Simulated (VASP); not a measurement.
# Run report: Na16S7 (charge +2), efg calculation (part 1 of 2)

The run: efg calculation of Na16S7 (defect cell, 23 atoms in the cell, total charge +2). Method and program: Kohn-Sham DFT of a periodic cell, PBE, VASP PAW PBE potentials, recommended, no spin polarisation (VASP 6.6.1).

The structure derives from an entry of the Crystallography Open Database.

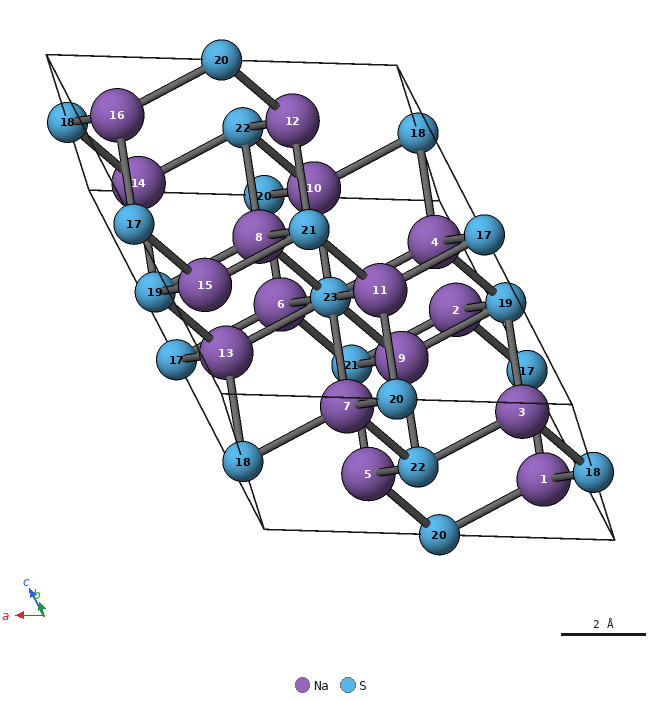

**Figure 1.** The structure (ball-and-stick view of the cell of the calculation, seen at an oblique angle; atoms are numbered from 1 in the order of the input). Near neighbours in the crystal (not all of them lie inside the picture): Na has 3 S at 2.83 Å; Na has 4 S at 2.83 Å; S has 8 Na at 2.83 Å.

INCAR:
```
  PREC = Accurate
  ENCUT = 520
  EDIFF = 1E-8
  ISMEAR = -1
  SIGMA = 0.01
  LREAL = Auto
  LASPH = T
  NELM = 100
  ALGO = Fast
  ISIF = 2
  LWAVE = F
  LCHARG = F
  GGA = PE
  LEFG = T
  NELECT = 152.0
  NBANDS = 94
```

KPOINTS:
```
Automatic mesh
0
Gamma
  3 3 3
```

POSCAR:
```
Na16S7
1.0
    0.0000000000      6.5470000000      6.5470000000
    6.5470000000      0.0000000000      6.5470000000
    6.5470000000      6.5470000000      0.0000000000
Na S
16 7
Direct
    0.1250000000      0.1250000000      0.1250000000
    0.1250000000      0.1250000000      0.6250000000
    0.1250000000      0.6250000000      0.1250000000
    0.1250000000      0.6250000000      0.6250000000
    0.6250000000      0.1250000000      0.1250000000
    0.6250000000      0.1250000000      0.6250000000
    0.6250000000      0.6250000000      0.1250000000
    0.6250000000      0.6250000000      0.6250000000
    0.3750000000      0.3750000000      0.3750000000
    0.3750000000      0.3750000000      0.8750000000
    0.3750000000      0.8750000000      0.3750000000
    0.3750000000      0.8750000000      0.8750000000
    0.8750000000      0.3750000000      0.3750000000
    0.8750000000      0.3750000000      0.8750000000
    0.8750000000      0.8750000000      0.3750000000
    0.8750000000      0.8750000000      0.8750000000
    0.0000000000      0.0000000000      0.5000000000
    0.0000000000      0.5000000000      0.0000000000
    0.0000000000      0.5000000000      0.5000000000
    0.5000000000      0.0000000000      0.0000000000
    0.5000000000      0.0000000000      0.5000000000
    0.5000000000      0.5000000000      0.0000000000
    0.5000000000      0.5000000000      0.5000000000
```

Run on 1 thread of Intel Xeon (Sapphire Rapids), 64 GiB of memory available, shared host.

Command:
```bash
cat potpaw_PBE.64/Na_pv/POTCAR potpaw_PBE.64/S/POTCAR > POTCAR
mpirun -np 1 vasp_std > vasp.out
```

OSZICAR:
```
N       E                     dE             d eps       ncg     rms          rms(c)
DAV:   1     0.168334225115E+04    0.16833E+04   -0.74555E+04   792   0.171E+03
DAV:   2     0.168693887584E+03   -0.15146E+04   -0.14709E+04   752   0.473E+02
DAV:   3    -0.629560357712E+02   -0.23165E+03   -0.22611E+03   920   0.188E+02
DAV:   4    -0.812713747385E+02   -0.18315E+02   -0.18179E+02   856   0.416E+01
DAV:   5    -0.819344162449E+02   -0.66304E+00   -0.66180E+00   848   0.884E+00    0.102E+01
RMM:   6    -0.755036880770E+02    0.64307E+01   -0.86658E+00   929   0.555E+00    0.693E+00
RMM:   7    -0.744735941828E+02    0.10301E+01   -0.96752E+00   969   0.474E+00    0.578E+00
RMM:   8    -0.749457242987E+02   -0.47213E+00   -0.58243E+00  1015   0.431E+00    0.375E+00
RMM:   9    -0.741473999748E+02    0.79832E+00   -0.12091E+00   938   0.247E+00    0.274E+00
RMM:  10    -0.741454247832E+02    0.19752E-02   -0.47924E-01   958   0.148E+00    0.633E-01
RMM:  11    -0.741839370238E+02   -0.38512E-01   -0.39323E-01  1021   0.119E+00    0.186E+00
RMM:  12    -0.741476571201E+02    0.36280E-01   -0.50775E-02   924   0.569E-01    0.820E-01
RMM:  13    -0.741426721671E+02    0.49850E-02   -0.52350E-02   939   0.409E-01    0.175E-01
RMM:  14    -0.741428307736E+02   -0.15861E-03   -0.23845E-03  1087   0.183E-01    0.852E-02
RMM:  15    -0.741428899936E+02   -0.59220E-04   -0.81775E-04  1017   0.734E-02    0.439E-02
RMM:  16    -0.741428840984E+02    0.58952E-05   -0.31453E-04  1138   0.383E-02    0.273E-02
RMM:  17    -0.741428868262E+02   -0.27278E-05   -0.24737E-05   945   0.148E-02    0.250E-02
RMM:  18    -0.741428865068E+02    0.31940E-06   -0.33049E-05   977   0.133E-02    0.140E-02
RMM:  19    -0.741428860239E+02    0.48288E-06   -0.19634E-05  1009   0.994E-03    0.771E-03
RMM:  20    -0.741428864762E+02   -0.45225E-06   -0.31464E-06   996   0.479E-03    0.985E-03
RMM:  21    -0.741428848713E+02    0.16049E-05   -0.11145E-06   843   0.271E-03    0.509E-03
RMM:  22    -0.741428840746E+02    0.79665E-06   -0.35346E-06   917   0.291E-03    0.370E-03
RMM:  23    -0.741428842540E+02   -0.17938E-06   -0.28465E-07   695   0.130E-03    0.697E-04
RMM:  24    -0.741428841465E+02    0.10746E-06   -0.37567E-08   765   0.723E-04    0.524E-04
RMM:  25    -0.741428841320E+02    0.14528E-07   -0.77342E-09   535   0.298E-04    0.459E-04
RMM:  26    -0.741428841391E+02   -0.70704E-08   -0.29450E-09   479   0.225E-04
   1 F= -.74142884E+02 E0= -.74141811E+02  d E =-.214654E-02
```

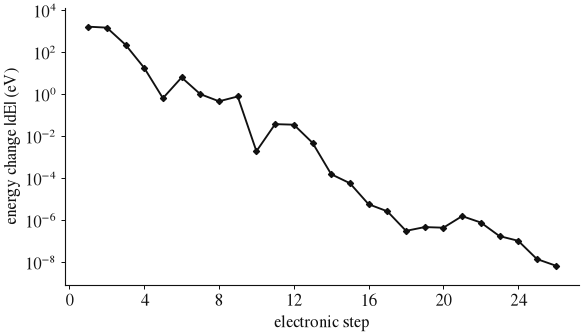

**Figure 2.** Convergence of the self-consistent field: energy change |dE| against the electronic step. It takes 26 electronic steps. The density is held fixed in the first few steps, and dE rises again when its update begins.

Parts of OUTCAR:
```
PREC = Accurate
   ENCUT = 520
   EDIFF = 1E-8
   ISMEAR = -1
   LREAL = Auto
   LASPH = T
   NELM = 100
   ISIF = 2
   GGA = PE
   NELECT = 152.0

 ion  position               nearest neighbor table
   1  0.125  0.125  0.125-
   2  0.125  0.125  0.625-
   3  0.125  0.625  0.125-
   4  0.125  0.625  0.625-
   5  0.625  0.125  0.125-
   6  0.625  0.125  0.625-
   7  0.625  0.625  0.125-
   8  0.625  0.625  0.625-
   9  0.375  0.375  0.375-
  10  0.375  0.375  0.875-
  11  0.375  0.875  0.375-
  12  0.375  0.875  0.875-
  13  0.875  0.375  0.375-
  14  0.875  0.375  0.875-
  15  0.875  0.875  0.375-
  16  0.875  0.875  0.875-
  17  0.000  0.000  0.500-
  18  0.000  0.500  0.000-
  19  0.000  0.500  0.500-
  20  0.500  0.000  0.000-
  21  0.500  0.000  0.500-
  22  0.500  0.500  0.000-
  23  0.500  0.500  0.500-

  LATTYP: Found a face centered cubic cell.
 ALAT       =    13.0940000000

  Lattice vectors:

 A1 = (   0.0000000000,   6.5470000000,   6.5470000000)
 A2 = (   6.5470000000,   0.0000000000,   6.5470000000)
 A3 = (   6.5470000000,   6.5470000000,   0.0000000000)

Analysis of symmetry for initial positions (statically):
=====================================================================
 Subroutine PRICEL returns:
 Original cell was already a primitive cell.

 Routine SETGRP: Setting up the symmetry group for a
 face centered cubic supercell.

 Subroutine GETGRP returns: Found 48 space group operations
 (whereof 48 operations were pure point group operations)
 out of a pool of 48 trial point group operations.

The static configuration has the point symmetry O_h .

Analysis of symmetry for dynamics (positions and initial velocities):
=====================================================================
 Subroutine PRICEL returns:
 Original cell was already a primitive cell.

 Routine SETGRP: Setting up the symmetry group for a
 face centered cubic supercell.

 Subroutine GETGRP returns: Found 48 space group operations
 (whereof 48 operations were pure point group operations)
 out of a pool of 48 trial point group operations.

The dynamic configuration has the point symmetry O_h .

 Subroutine INISYM returns: Found 48 space group operations
 (whereof 48 operations are pure point group operations),
 and found     1 'primitive' translations

----------------------------------------------------------------------------------------

                                     Primitive cell

  volume of cell :     561.2509

  direct lattice vectors                    reciprocal lattice vectors
     0.000000000  6.547000000  6.547000000    -0.076370857  0.076370857  0.076370857
     6.547000000  0.000000000  6.547000000     0.076370857 -0.076370857  0.076370857
     6.547000000  6.547000000  0.000000000     0.076370857  0.076370857 -0.076370857

  length of vectors
     9.258856193  9.258856193  9.258856193     0.132278204  0.132278204  0.132278204

  position of ions in fractional coordinates (direct lattice)
     0.125000000  0.125000000  0.125000000
     0.125000000  0.125000000  0.625000000
     0.125000000  0.625000000  0.125000000
     0.125000000  0.625000000  0.625000000
     0.625000000  0.125000000  0.125000000
     0.625000000  0.125000000  0.625000000
     0.625000000  0.625000000  0.125000000
     0.625000000  0.625000000  0.625000000
     0.375000000  0.375000000  0.375000000
     0.375000000  0.375000000  0.875000000
     0.375000000  0.875000000  0.375000000
     0.375000000  0.875000000  0.875000000
     0.875000000  0.375000000  0.375000000
     0.875000000  0.375000000  0.875000000
     0.875000000  0.875000000  0.375000000
     0.875000000  0.875000000  0.875000000
     0.000000000  0.000000000  0.500000000
     0.000000000  0.500000000  0.000000000
     0.000000000  0.500000000  0.500000000
     0.500000000  0.000000000  0.000000000
     0.500000000  0.000000000  0.500000000
     0.500000000  0.500000000  0.000000000
     0.500000000  0.500000000  0.500000000

  ion indices of the primitive-cell ions
   primitive index   ion index
                 1           1
                 2           2
                 3           3
                 4           4
                 5           5
                 6           6
                 7           7
                 8           8
                 9           9
                10          10
                11          11
                12          12
                13          13
                14          14
                15          15
                16          16
                17          17
                18          18
                19          19
                20          20
                21          21
                22          22
                23          23

----------------------------------------------------------------------------------------

 KPOINTS: Automatic mesh

Automatic generation of k-mesh.
 Grid dimensions read from file:
 generate k-points for:    3    3    3

 Generating k-lattice:

  Cartesian coordinates                     Fractional coordinates (reciprocal lattice)
    -0.025456952  0.025456952  0.025456952     0.333333333  0.000000000  0.000000000
     0.025456952 -0.025456952  0.025456952     0.000000000  0.333333333  0.000000000
     0.025456952  0.025456952 -0.025456952     0.000000000  0.000000000  0.333333333

  Length of vectors
     0.044092735  0.044092735  0.044092735

  Shift w.r.t. Gamma in fractional coordinates (k-lattice)
     0.000000000  0.000000000  0.000000000

 Subroutine IBZKPT returns following result:
 ===========================================

 Found      4 irreducible k-points:

 Following reciprocal coordinates:
            Coordinates               Weight
  0.000000  0.000000  0.000000      1.000000
  0.333333  0.000000  0.000000      8.000000
  0.333333  0.333333  0.000000      6.000000
 -0.333333  0.333333  0.000000     12.000000
   k-points           NKPTS =      4   k-points in BZ     NKDIM =      4   number of bands    NBANDS=     94
   number of dos      NEDOS =    301   number of ions     NIONS =     23
   total plane-waves  NPLWV = 343000
   dimension x,y,z NGX =    70 NGY =   70 NGZ =   70
   dimension x,y,z NGXF=   140 NGYF=  140 NGZF=  140
   ions per type =              16   7
   NGX,Y,Z   is equivalent  to a cutoff of  12.57, 12.57, 12.57 a.u.
   NGXF,Y,Z  is equivalent  to a cutoff of  25.14, 25.14, 25.14 a.u.
 SYSTEM =  unknown system
   PREC   = accura    normal or accurate (medium, high low for compatibility)
   ISTART =      0    job   : 0-new  1-cont  2-samecut
   ICHARG =      2    charge: 1-file 2-atom 10-const
   ISPIN  =      1    spin polarized calculation?
   LNONCOLLINEAR =      F non collinear calculations
   LSORBIT =      F    spin-orbit coupling
   LASPH  =      T    aspherical Exc in radial PAW
   ENCUT  =  520.0 eV  38.22 Ry    6.18 a.u.  17.22 17.22 17.22*2*pi/ulx,y,z
   NELM   =    100;   NELMIN=  2; NELMDL= -5     # of ELM steps
   EDIFF  = 0.1E-07   stopping-criterion for ELM
   LREAL  =      T    real-space projection
   EDIFFG = 0.1E-06   stopping-criterion for IOM
   NSW    =      0    number of steps for IOM
   IBRION =     -1    ionic relax: 0-MD 1-quasi-New 2-CG
   NFREE  =      0    steps in history (QN), initial steepest desc. (CG)
   ISIF   =      2    stress and relaxation
   ISYM   =      2    0-nonsym 1-usesym 2-fastsym
   POTIM  = 0.5000    time-step for ionic-motion
   TEBEG  =    0.0;   TEEND  =   0.0 temperature during run
   PSTRESS=    0.0 pullay stress
   NELECT =     152.0000    total number of electrons
   NUPDOWN=      -1.0000    fix difference up-down
   EMIN   =  10.00;   EMAX   =-10.00  energy-range for DOS
   EFERMI =   0.00;   METHOD = LEGACY
   ISMEAR =    -1;   SIGMA  =   0.01  broadening in eV -4-tet -1-fermi 0-gaus
   EFERMI_NEDOS =   21; number of points for ismear=-14 and -15
   IALGO  =     68    algorithm
   IMIX   =      4    mixing-type and parameters
     AMIX     =   0.40;   BMIX     =  1.00
     AMIX_MAG =   1.60;   BMIX_MAG =  1.00
  volume/ion in A,a.u.               =      24.40       164.67
  Fermi-wavevector in a.u.,A,eV,Ry     =   1.059181  2.001563 15.263904  1.121865
  Thomas-Fermi vector in A             =   2.194518
   LORBIT       =      0    0 simple, 1 ext, 2 COOP (PROOUT), +10 PAW based schemes
   GGA     = PE    functional components
   LHFCALC =     F    Hartree Fock is set to
   AEXX    =    0.0000 exact exchange contribution
   IVDW    =     0    specifies the selected vdW correction
   LEPSILON=     F    determine dielectric tensor
   LRPA    =     F    only Hartree local field effects (RPA)
 non-spin polarized calculation
 RMM-DIIS sequential band-by-band and
  energy-cutoff  :      520.00
  volume of cell :      561.25
 maximum number of plane-waves:     15142
 NGX is ok and might be reduce to    70
   NGX = 35   NGY = 35   NGZ = 35

 number of electron     151.9999854 magnetization

 Free energy of the ion-electron system (eV)
  ---------------------------------------------------
  ext. energy  EPLUGINS =         0.00000000
  ---------------------------------------------------
  free energy    TOTEN  =       -74.14288414 eV

  energy without entropy =      -74.14073760  energy(sigma->0) =      -74.14181087

 E-fermi :   0.4327     XC(G=0):  -7.4905     alpha+bet : -7.5052

 val. band max:        0.4223651323   @ k =   0.0000   0.0000   0.0000
 cond. band min:       0.7195859939   @ k =   0.3333   0.0000   0.0000
 fundamental gap:      0.2972208616
 Fermi energy:         0.4327411809

 k-point     1 :       0.0000    0.0000    0.0000
  band No.  band energies     occupation
      1     -22.9990      2.00000
      2     -22.9834      2.00000
      3     -22.9834      2.00000
      4     -22.9834      2.00000
      5     -22.9686      2.00000
      6     -22.9686      2.00000
      7     -22.9686      2.00000
      8     -22.9542      2.00000
      9     -22.9016      2.00000
     10     -22.9016      2.00000
     11     -22.8950      2.00000
     12     -22.8950      2.00000
     13     -22.8950      2.00000
     14     -22.8798      2.00000
     15     -22.8798      2.00000
     16     -22.8798      2.00000
     17     -22.8717      2.00000
     18     -22.8717      2.00000
     19     -22.8717      2.00000
     20     -22.8580      2.00000
     21     -22.8580      2.00000
     22     -22.8580      2.00000
     23     -22.8555      2.00000
     24     -22.8555      2.00000
     25     -21.6420      2.00000
     26     -21.6420      2.00000
     27     -21.6355      2.00000
     28     -21.6355      2.00000
     29     -21.6355      2.00000
     30     -21.6343      2.00000
     31     -21.6294      2.00000
     32     -21.6294      2.00000
     33     -21.6294      2.00000
     34     -21.6286      2.00000
     35     -21.6286      2.00000
     36     -21.6286      2.00000
     37     -21.5992      2.00000
     38     -21.5992      2.00000
     39     -21.5992      2.00000
     40     -21.5990      2.00000
     41     -21.5990      2.00000
     42     -21.5990      2.00000
     43     -21.5967      2.00000
     44     -21.5967      2.00000
     45     -21.5929      2.00000
     46     -21.5929      2.00000
     47     -21.5929      2.00000
     48     -21.5863      2.00000
     49      -9.9824      2.00000
     50      -9.8083      2.00000
     51      -9.8083      2.00000
     52      -9.8083      2.00000
     53      -9.7340      2.00000
     54      -9.7340      2.00000
     55      -9.1954      2.00000
     56      -1.3957      2.00000
     57      -1.3737      2.00000
     58      -1.3737      2.00000
     59      -1.3737      2.00000
     60      -1.1677      2.00000
     61      -1.1677      2.00000
     62      -1.1677      2.00000
     63      -0.4219      2.00000
     64      -0.4219      2.00000
     65      -0.4219      2.00000
     66      -0.0721      2.00000
     67      -0.0721      2.00000
     68      -0.0721      2.00000
     69      -0.0078      2.00000
     70      -0.0078      2.00000
     71      -0.0078      2.00000
     72       0.0418      2.00000
     73       0.0418      2.00000
     74       0.1578      2.00000
     75       0.4224      1.47678
     76       0.4224      1.47678
     77       0.4224      1.47678
     78       3.4953      0.00000
     79       3.8575      0.00000
     80       3.8575      0.00000
     81       4.0347      0.00000
     82       4.0348      0.00000
     83       4.0348      0.00000
     84       4.5029      0.00000
     85       4.8754      0.00000
     86       4.8754      0.00000
     87       4.8754      0.00000
     88       6.2321      0.00000

 k-point     2 :       0.3333    0.0000    0.0000
  band No.  band energies     occupation
      1     -22.9982      2.00000
      2     -22.9840      2.00000
      3     -22.9833      2.00000
      4     -22.9833      2.00000
      5     -22.9695      2.00000
      6     -22.9687      2.00000
      7     -22.9687      2.00000
      8     -22.9534      2.00000
      9     -22.9008      2.00000
     10     -22.9008      2.00000
     11     -22.8962      2.00000
     12     -22.8962      2.00000
     13     -22.8950      2.00000
     14     -22.8793      2.00000
     15     -22.8793      2.00000
     16     -22.8792      2.00000
     17     -22.8722      2.00000
     18     -22.8717      2.00000
     19     -22.8717      2.00000
     20     -22.8585      2.00000
     21     -22.8585      2.00000
     22     -22.8581      2.00000
     23     -22.8552      2.00000
     24     -22.8552      2.00000
     25     -21.6414      2.00000
     26     -21.6414      2.00000
     27     -21.6369      2.00000
     28     -21.6369      2.00000
     29     -21.6355      2.00000
     30     -21.6334      2.00000
     31     -21.6294      2.00000
     32     -21.6289      2.00000
     33     -21.6289      2.00000
     34     -21.6287      2.00000
     35     -21.6282      2.00000
     36     -21.6282      2.00000
     37     -21.6007      2.00000
     38     -21.5998      2.00000
     39     -21.5998      2.00000
     40     -21.5992      2.00000
     41     -21.5992      2.00000
     42     -21.5992      2.00000
     43     -21.5965      2.00000
     44     -21.5965      2.00000
     45     -21.5929      2.00000
     46     -21.5924      2.00000
     47     -21.5924      2.00000
     48     -21.5854      2.00000
```

The VASP run behind this (23 atoms in its input) took 10 min (wall time) on one MPI rank of Intel Xeon Platinum 8488C (Sapphire Rapids). The machine was shared with other jobs.
